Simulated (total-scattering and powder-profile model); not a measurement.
# Reading crystallite size from peak widths: Cr₄As₃

Cr₄As₃ (space group Cm, No. 8), with a = 13.168 Å, b = 3.542 Å, c = 9.302 Å and β = 102.2°. The lines were simulated for Co Kα₁ and Kα₂ radiation with everything equal but the crystallites: large ones, ones of 12 nm and 8 nm, and ones with a microstrain of 0.4 %. The left panel shows the shape that the simulation gives one line, without its neighbours; the right one shows the widths of all lines. All widths are those of the Kα₁ line alone; the Kα₂ line beside it widens the peak that is measured.

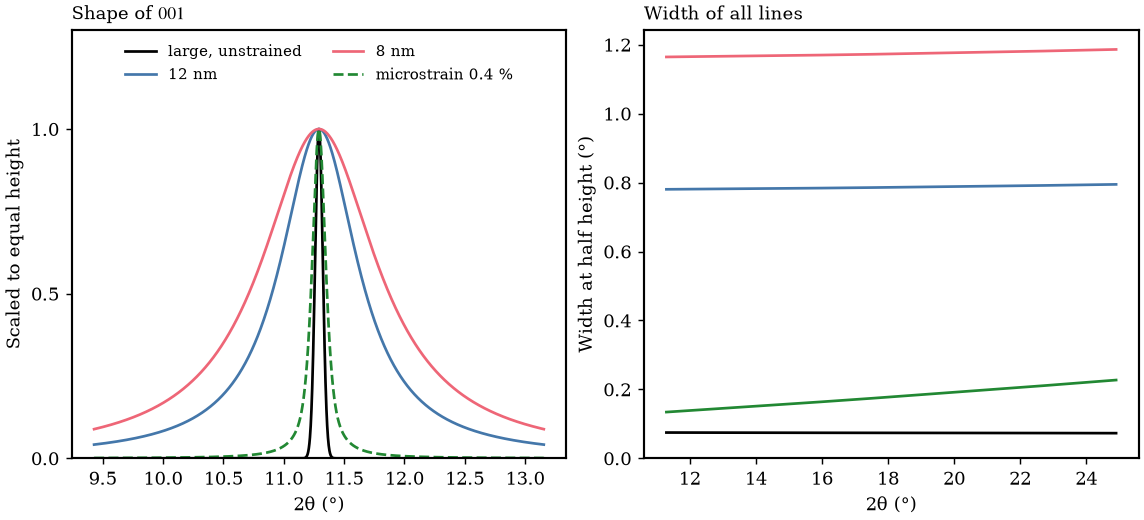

(001) at 11.3° is 0.075° wide for large, unstrained crystallites, which is the instrument's share, and 1.164° for crystallites of 8 nm. Scherrer's formula D = 0.9λ/(β cos θ), with the difference of 1.090° as β, gives 8.5 nm, close to the 8 nm put in. Microstrain, a spread of the lattice constants, broadens lines by 4ε tan θ and so acts most at high angles (0.134° to 0.227° wide over this range at 0.4 %), while the size broadens them by 1/cos θ, nearly evenly at low angles. That difference tells the two apart.
